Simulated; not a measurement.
# Vibrational spectrum of crystalline Al₂O₃

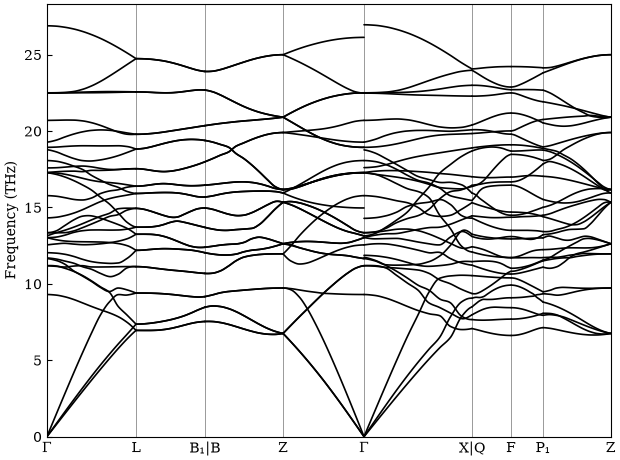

Corundum (Al₂O₃) in the trigonal space group R3̄c; a = 4.729 Å and c = 12.890 Å. Frequencies computed with LDA by finite displacements in a 2 × 2 × 2 supercell (a plane-wave cutoff of 420 eV and 6 × 6 × 6 k-points for the unit cell), at the computed lattice constants.

With ten atoms in the primitive cell there are 30 branches, three of them acoustic. On the lines shown the spectrum ends at 26.96 THz, at Γ. The zero-point energy comes to 93 meV per atom. The LO–TO splitting is included. It puts the highest mode at Γ, approached from X, at 26.96 THz; without it all modes there would lie at 22.51 THz or below. The splitting depends on the direction from which Γ is reached, so some branches jump there.

Measured cost: 5.1 min on 1 × NVIDIA GB200 (shared by up to 2 runs) with 18 threads of Arm Neoverse V2, shared host (finite-displacement phonons and thermal conductivity, LDA, Al2O3, 10 atoms in the unit cell, k-mesh 6×6×6, cutoff 420 eV, supercell 2×2×2, third-order supercell 2×2×2, dense mesh 9×9×9).
